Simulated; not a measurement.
System: rocksalt NaF, space group Fm-3m, 2 atoms in the primitive cell, in a cell relaxed beforehand; cubic a = 4.504 Å. Here the cell is stretched along z by ±0.5 %, with x and y held, and the atoms are carried along without relaxing. Method: LDA, built-in PAW set, no spin polarisation, no spin-orbit coupling, 10×10×10 k mesh, 420 eV cutoff, fixed occupations.

Unstrained, the conduction levels that are followed lie 6.46 eV (Γ), 10.94 eV (L) and 13.13 eV (X) above the valence top at Γ.

Q: How will the band edges respond?

A: For each 1 % of strain: −59 meV at Γ, −64 meV at L, +37 meV at X [001] and −64 meV at X [100]/[010]. For the X levels E[001] − E[100] = Ξu (εzz − εxx), and the splitting is +101 meV for 1 %, so Ξu = 10.1 eV.

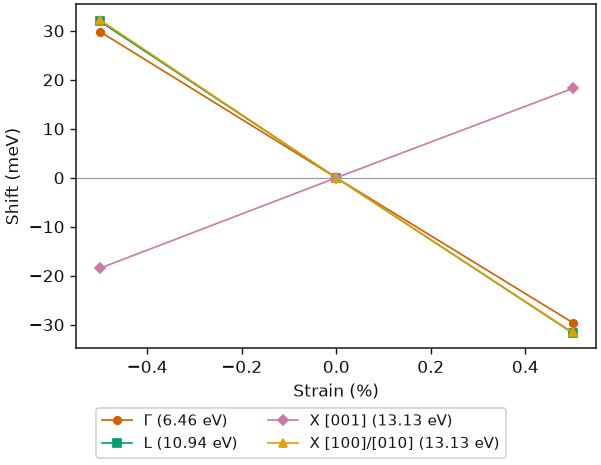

Shifts of the lowest conduction level at the points named, against the centre of the valence top at Γ (unstrained energies in the legend). Directions are on the cubic axes.

The PAW data sets were made with another functional. LDA, GGA and most meta-GGA functionals understate gaps.

Timing: 3 timed runs behind this (inputs of 2 atoms) took 1 to 1.6 s of wall time each, on one thread of Arm Neoverse V2. Launch command: `dft run input.yaml --threads 1 --pin off --max-ram 3072MiB --backend cpu --events-out ev --progress --plain --runs-dir out`. The hosts were shared, so the times are rough. The program was a development build.
